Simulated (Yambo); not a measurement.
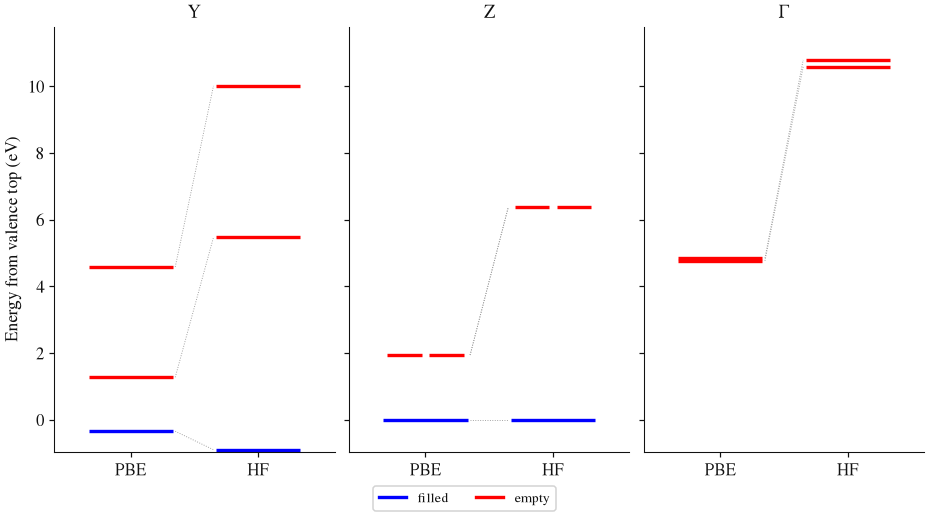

Levels at Y, Z and Γ in PBE and in HF, each set counted from its own valence top. Only the states that were corrected are drawn, so degenerate partners can be missing. In reduced coordinates of the cell that was run, Y is (−0.5, 0.5, 0) and Z is (0, 0, 0.5).

System: PbS, space group Cmcm, 4 atoms in the primitive cell; a = 6.34 Å, b = 6.34 Å, c = 4.28 Å, α = 90.00°, β = 90.00°, γ = 141.71°. Starting point: PBE, PseudoDojo 0.4.1 SR PBE standard, no spin polarisation, no spin-orbit coupling, 4×4×4 k mesh, 762 eV cutoff, fixed occupations (Yambo 5.3.0). Many-body step: HF with cutoff of exchange and Vxc 56 Ry.

> By how much does the gap open?

Over the k points that were corrected, the smallest gap goes from 1.27 eV in PBE (Z to Y) to 5.47 eV in HF (Z to Y), a change of +4.20 eV (+329 %).

> Is the correction a rigid shift of the empty levels?

Counted from the valence top, the lowest empty level moves by +4.20 eV at Y, +4.44 eV at Z and +5.82 eV at Γ: a spread of 1.62 eV on a mean of 4.82 eV, so one scissor shift doesn't describe this level. The top filled level also moves against the valence top, by −0.81 eV at Γ.

```csv
k point,PBE direct gap (eV),HF direct gap (eV)
Y,1.62,6.37
Z,1.94,6.38
Γ,5.13,11.75
```

Hartree-Fock has no screening and overstates gaps by far. The potentials hold a filled d shell without the s and p states of that shell, which can shift GW and Hartree-Fock gaps by tenths of an eV. Spin-orbit coupling is left out, which matters for Pb. The k mesh is thin for exact exchange. The usual form of PbS is rocksalt.

The Yambo run behind this (4 atoms in its input) needed 7 s (wall time) on one thread of Arm Neoverse V1. The host was shared with other jobs. The ground-state run before it isn't counted.
